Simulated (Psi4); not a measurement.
# CS (carbon monosulfide) at PBE0/cc-pVTZ

What is the vertical ionisation energy of CS (carbon monosulfide) at PBE0/cc-pVTZ? 

Program for the calculation: Psi4 1.11.

7 further runs of the same task are left out: 5 that didn't finish, 2 set aside as unsound or not needed.

**Experimental background.**

From NIST CCCBDB, for the gas: dipole moment 1.98 D.

How close the calculation comes is told below.

**1. Starting point**

The species is CS (2 atoms), meant as a singlet with charge 0. As SMILES, `[C-]#[S+]`. The bond length is the measured one.

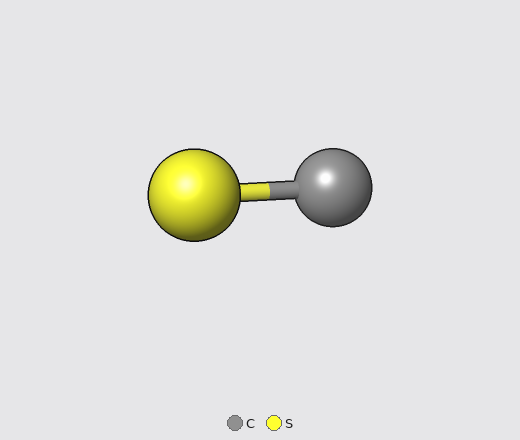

The structure, seen from a chosen angle (carbon grey, sulfur yellow).

**2. Energy and forces at PBE0/cc-pVTZ**

Input file input.dat:

```
memory 1600 MB

molecule {
  0 1
  C
  S 1 1.534941
  symmetry c1
}

set puream true
set e_convergence 1e-09
set d_convergence 1e-08
set scf_type pk
set dft_radial_points 99
set dft_spherical_points 590

e, wfn = gradient('pbe0/cc-pVTZ', return_wfn=True)
oeprop(wfn, 'MULLIKEN_CHARGES', 'DIPOLE', 'QUADRUPOLE')
print_variables()
```

The run is started by

```sh
$ psi4 input.dat output.dat -n 1
```

output.dat:

```text
[...]
  Running in c1 symmetry.
[...]
  Nuclear repulsion =   33.096394079199136
[...]
  Multiplicity = 1
[...]
  Nalpha       = 11
  Nbeta        = 11
[...]
    Number of basis functions: 64
[...]
   @RKS iter   1:  -435.92522450394733   -2.51461e-01   7.43689e-03 DIIS/ADIIS
[...]
   @RKS iter   9:  -436.04964324593391   -1.40403e-11   8.01121e-09 DIIS
[...]
    Orbital Energies [Eh]
    ---------------------
    Doubly Occupied:
       1A    -89.099624     2A    -10.330744     3A     -8.062216
       4A     -5.995606     5A     -5.995606     6A     -5.994696
       7A     -0.860002     8A     -0.539471     9A     -0.369741
      10A     -0.369741    11A     -0.325174
[...]
  @RKS Final Energy:  -436.04964324593391
   => Energetics <=
    Nuclear Repulsion Energy =             33.0963940791991362
    One-Electron Energy =                -665.9240049581349012
    Two-Electron Energy =                 220.0314817705671544
    DFT Exchange-Correlation Energy =     -23.2535141375653183
    Empirical Dispersion Energy =           0.0000000000000000
    VV10 Nonlocal Energy =                  0.0000000000000000
    Total Energy =                       -436.0496432459339076
[...]
  -Total Gradient:
     Atom            X                  Y                   Z
    ------   -----------------  -----------------  -----------------
       1        0.000000000000    -0.000000000000    -0.000803549390
       2        0.000000000000     0.000000000000     0.000803340421
[...]
 Multipole Moments:
 ------------------------------------------------------------------------------------
     Multipole            Electronic (a.u.)      Nuclear  (a.u.)        Total (a.u.)
 ------------------------------------------------------------------------------------
 L = 1.  Multiply by 2.5417464519 to convert [e a0] to [Debye]
 Dipole X            :         -0.0000000            0.0000000           -0.0000000
 Dipole Y            :         -0.0000000            0.0000000           -0.0000000
 Dipole Z            :          0.7194982            0.0110540            0.7305521
 Magnitude           :                                                    0.7305521
 L = 2.  Multiply by 1.3450342976 to convert [e a0^2] to [Debye ang]
 Quadrupole XX       :        -13.4407878            0.0000000          -13.4407878
 Quadrupole XY       :         -0.0000000            0.0000000           -0.0000000
[...]
  Mulliken Charges: (a.u.)
   Center  Symbol    Alpha    Beta     Spin     Total
       1     C     3.07016  3.07016  0.00000 -0.14033
       2     S     7.92984  7.92984  0.00000  0.14033
   Total alpha = 11.00000, Total beta = 11.00000, Total charge = -0.00000
  Variable Map:
  ----------------------------------------------------------------------------
  "CURRENT ENERGY"              =>    -436.049643245934
  "CURRENT REFERENCE ENERGY"    =>    -436.049643245934
  "DD SOLVATION ENERGY"         =>       0.000000000000
  "DFT FUNCTIONAL TOTAL ENERGY" =>    -436.049643245934
[...]
```

Run time: 8.4 s. Hardware: 1 thread of Intel Xeon 6975P-C (Granite Rapids), shared host; peak memory 0.64 GiB.

**3. The doublet cation**

Input file job.json:

```json
{
 "schema_name": "qcschema_input",
 "schema_version": 1,
 "molecule": {
  "schema_name": "qcschema_molecule",
  "schema_version": 2,
  "symbols": ["C", "S"],
  "geometry": [0.0, 0.0, 0.0, 0.0, 0.0, 2.90061811],
  "molecular_charge": 1,
  "molecular_multiplicity": 2,
  "fix_symmetry": "c1"
 },
 "driver": "gradient",
 "model": {
  "method": "pbe0",
  "basis": "cc-pVTZ"
 },
 "keywords": {
  "reference": "uks",
  "puream": true,
  "e_convergence": 1e-09,
  "d_convergence": 1e-08,
  "scf_type": "pk",
  "dft_radial_points": 99,
  "dft_spherical_points": 590,
  "maxiter": 200,
  "scf_properties": ["QUADRUPOLE", "MAYER_INDICES", "DIPOLE"]
 }
}
```

The run is started by

```sh
$ psi4 --qcschema job.json -n 1 --memory 1600MB
```

stdout, cut to the lines that bear on the results:

```text
[...]
  Running in c1 symmetry.
[...]
  Nuclear repulsion =   33.096394064780903
[...]
  Multiplicity = 2
[...]
  Nalpha       = 11
  Nbeta        = 10
[...]
    Number of basis functions: 64
[...]
   @UKS iter   1:  -435.59741626362279    7.63470e-02   3.71972e-03 ADIIS/DIIS
[...]
   @UKS iter  13:  -435.63187529661286   -1.13687e-12   1.58629e-09 DIIS
[...]
   @S^2 Observed:                8.307973246E-01
[...]
  @UKS Final Energy:  -435.63187529661286
   => Energetics <=
    Nuclear Repulsion Energy =             33.0963940647809025
    One-Electron Energy =                -658.4722383892778907
    Two-Electron Energy =                 212.7514321323251920
    DFT Exchange-Correlation Energy =     -23.0074631044410971
    Empirical Dispersion Energy =           0.0000000000000000
    VV10 Nonlocal Energy =                  0.0000000000000000
    Total Energy =                       -435.6318752966128613
[...]
 Multipole Moments:
 ------------------------------------------------------------------------------------
     Multipole            Electronic (a.u.)      Nuclear  (a.u.)        Total (a.u.)
 ------------------------------------------------------------------------------------
 L = 1.  Multiply by 2.5417464519 to convert [e a0] to [Debye]
 Dipole X            :         -0.0000000            0.0000000           -0.0000000
 Dipole Y            :          0.0000000            0.0000000            0.0000000
 Dipole Z            :         -0.2911988            0.0110540           -0.2801449
 Magnitude           :                                                    0.2801449
 L = 2.  Multiply by 1.3450342976 to convert [e a0^2] to [Debye ang]
 Quadrupole XX       :        -11.2256172            0.0000000          -11.2256172
 Quadrupole XY       :         -0.0000000            0.0000000           -0.0000000
[...]
  -Total Gradient:
     Atom            X                  Y                   Z
    ------   -----------------  -----------------  -----------------
       1       -0.000000000000    -0.000000000000    -0.053278542089
       2       -0.000000000001    -0.000000000000     0.053278801418
[...]
```

The result, in JSON:

```text
{
 "driver": "gradient",
 "model": {
  "method": "pbe0",
  "basis": "cc-pVTZ"
 },
 "success": true,
 "return_result": [-1.245627041556322e-14, -2.745326450594309e-14, -0.053278542089157166, -5.033023979857956e-13, -3.82612331480905e-14, 0.05327880141804475],
 "properties": {
  "calcinfo_nbasis": 64,
  "calcinfo_nmo": 64,
  "calcinfo_nalpha": 11,
  "calcinfo_nbeta": 10,
  "calcinfo_natom": 2,
  "nuclear_repulsion_energy": 33.0963940647809,
  "return_energy": -435.63187529661286,
  "return_gradient": [-1.245627041556322e-14, -2.745326450594309e-14, -0.053278542089157166, -5.033023979857956e-13, -3.82612331480905e-14, 0.05327880141804475],
  "scf_one_electron_energy": -658.4722383892779,
  "scf_two_electron_energy": 212.7514321323252,
  "scf_xc_energy": -23.007463104441097,
  "scf_dipole_moment": [-3.604247966785653e-15, 1.3063384103465062e-14, -0.2801448736811749],
  "scf_total_energy": -435.63187529661286,
  "scf_total_gradient": [-1.245627041556322e-14, -2.745326450594309e-14, -0.053278542089157166, -5.033023979857956e-13, -3.82612331480905e-14, 0.05327880141804475],
  "scf_iterations": 13
 }
}
```

Wall time 9 s (1 thread of Intel Xeon 6975P-C (Granite Rapids), shared host); peak memory 0.63 GiB.

**4. Summary of results**

At PBE0/cc-pVTZ:

| quantity | value |
| --- | --- |
| singlet CS: total energy | -436.04964 Eh |
| singlet CS: dipole moment | 1.86 D |
| singlet CS: HOMO energy | -8.85 eV |
| singlet CS: LUMO energy | -2.26 eV |
| singlet CS: HOMO–LUMO gap | 6.59 eV |
| singlet CS: largest force on an atom | 0.041 eV/Å |
| doublet cation: total energy | -435.63188 Eh |
| doublet cation: HOMO energy (highest over α and β) | -18.24 eV |
| doublet cation: LUMO energy (lowest over α and β) | -13.55 eV |
| doublet cation: ⟨S²⟩ | 0.831 |
| doublet cation: largest force on an atom | 2.740 eV/Å |
| vertical ionisation energy (to the doublet cation) | 11.368 eV |

In words: Removing an electron at fixed nuclei costs 11.37 eV (262 kcal/mol). −ε(HOMO) before ionisation, 8.85 eV, is 2.52 eV below this ionisation energy. At PBE0/cc-pVTZ: The measured dipole moment is 1.98 D (NIST CCCBDB); the computed value is 0.12 D (6 %) too low.
